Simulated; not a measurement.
# BaLiF₃: zone-centre modes as displacements

BaLiF₃, cubic, space group Pm3̄m (No. 221). Drawn are three of the zone-centre modes. The arrows give direction and relative size of each atom's displacement. Modes computed with LDA by linear response.

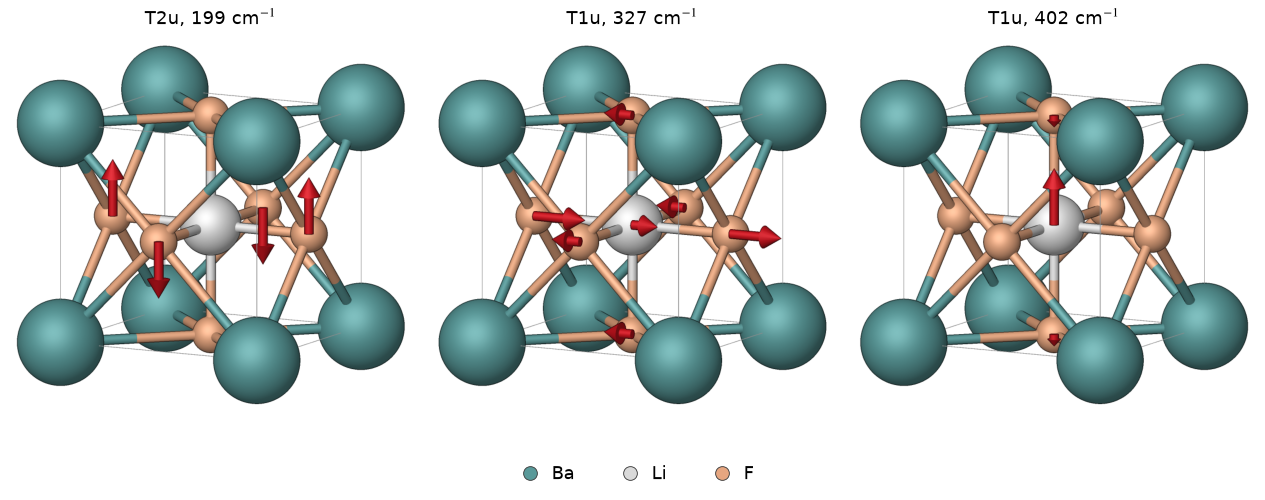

The T2u mode at 199 cm⁻¹ is threefold, so the motion can also point elsewhere; in it only F atoms move. It absorbs no infrared light. The T1u mode at 327 cm⁻¹ is threefold, so the motion can also point elsewhere; in it the Ba atom stays at rest and the Li atom and the F atoms move. It absorbs infrared light. The T1u mode at 402 cm⁻¹ is threefold, so the motion can also point elsewhere; in it only Li and F atoms move. It absorbs infrared light. The electric field that a polar vibration sets up near the zone centre splits off a longitudinal mode at a higher frequency, which isn't drawn here.

The structure is taken as given: this run doesn't tell whether it is the form that the compound takes at room conditions.

The run (DFPT phonons, LDA, BaLiF3, 5 atoms, k-mesh 6×6×6, cutoff 420 eV) took 21 s on 4 threads of Arm Neoverse V2, shared host.
